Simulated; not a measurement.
# H_O in AlBO₃: formation energy and charge states

H on an O site (H_O) in AlBO₃ (R3̄c), in a supercell of 80 atoms. The total energies were computed with HSE06. Formation energies are given with chemical potentials of the pure elements. For O that is the O-rich limit. Other conditions shift all charge states alike, by an amount that depends on the compounds of H too. Each straight piece belongs to one charge state, whose charge is the slope; dots mark the transition levels.

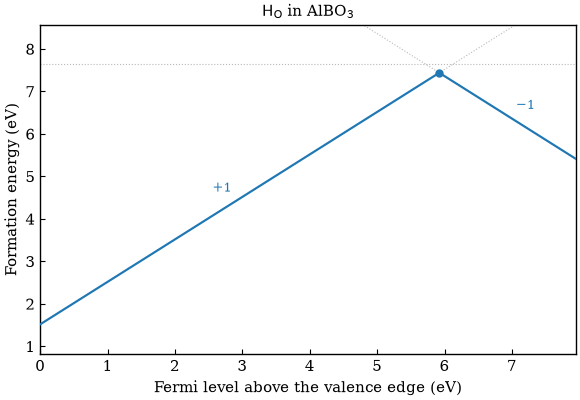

As the Fermi level rises through the gap, the lowest state goes +1 → −1. The transition level is ε(+1/−1) = 5.92 eV, counted from the valence edge. 0 is never the lowest state: the defect goes from +1 straight to −1, which is called negative-U behaviour.

| charge state | formation energy at the valence edge (eV) | at the conduction edge (eV) |
| --- | --- | --- |
| +1 | 1.52 | 9.46 |
| 0 | 7.65 | 7.65 |
| −1 | 13.36 | 5.41 |

Charge states from +2 to −1 were run. In charge state +2 carriers would sit in a band of the host, so it is left out. The corrections for finite cell size reach 0.36 eV. The gap is 7.95 eV in HSE06; for gaps this wide it too falls short as a rule. The chemical potential of H is that of the pure element; where a compound with the host's elements holds it more firmly, the true limit is lower, which raises all these energies alike and leaves the levels alone. The host's structure is taken as given; whether AlBO₃ has it at room conditions isn't tested.

Wall times in the study that this comes from, which may hold more runs than are used here, on shared hosts:

| run | level | formula | atoms | charge | k-mesh | cutoff | hardware | wall time |
| --- | --- | --- | --- | --- | --- | --- | --- | --- |
| relaxation of atoms, from a saved state | HSE06 | Al16B16HO47 | 80 | -1 | 1×1×1 | 420 eV | 1 × NVIDIA GB200 (shared by up to 2 runs) with 32 threads of Arm Neoverse V2 | 29 s |
| relaxation of atoms, from a saved state | HSE06, spin-polarised | Al16B16HO47 | 80 | 0 | 1×1×1 | 420 eV | 1 × NVIDIA GB200 (shared by up to 2 runs) with 32 threads of Arm Neoverse V2 | 23 s |
| relaxation of atoms, from a saved state | HSE06 | Al16B16HO47 | 80 | +1 | 1×1×1 | 420 eV | 1 × NVIDIA GB200 (shared by up to 2 runs) with 32 threads of Arm Neoverse V2 | 13 s |
| relaxation of atoms, from a saved state | HSE06, spin-polarised | Al16B16HO47 | 80 | +2 | 1×1×1 | 420 eV | 1 × NVIDIA GB200 (shared by up to 2 runs) with 32 threads of Arm Neoverse V2 | 27 s |
| relaxation of atoms | HSE06 | AlBO3 | 10 | 0 | 2×2×2 | 420 eV | 1 × NVIDIA GB200 (shared by up to 2 runs) with 32 threads of Arm Neoverse V2 | 3.5 s |
| SCF, from a saved state | HSE06 | Al16B16HO47 | 80 | -1 | 1×1×1 | 420 eV | 1 × NVIDIA GB200 (shared by up to 2 runs) with 32 threads of Arm Neoverse V2 | 4 s |
| SCF and fields at the nuclei, from a saved state | HSE06, spin-polarised | Al16B16HO47 | 80 | 0 | 1×1×1 | 420 eV | 1 × NVIDIA GB200 (shared by up to 2 runs) with 32 threads of Arm Neoverse V2 | 11 s |
| SCF, from a saved state | HSE06 | Al16B16HO47 | 80 | +1 | 1×1×1 | 420 eV | 1 × NVIDIA GB200 (shared by up to 2 runs) with 32 threads of Arm Neoverse V2 | 4.9 s |
| SCF and fields at the nuclei, from a saved state | HSE06, spin-polarised | Al16B16HO47 | 80 | +2 | 1×1×1 | 420 eV | 1 × NVIDIA GB200 (shared by up to 2 runs) with 32 threads of Arm Neoverse V2 | 10 s |
| SCF and bands | HSE06 | AlBO3 | 10 | 0 | 2×2×2 | 420 eV | 1 × NVIDIA GB200 (shared by up to 2 runs) with 32 threads of Arm Neoverse V2 | 27 s |
| place-levels (post-processing) | HSE06 | Al16B16HO47 | 80 | 0 | – | – | 32 threads of Arm Neoverse V2 | 0.28 s |

Each time is that of one step. Some steps read the files of earlier runs, which need not all be listed here.
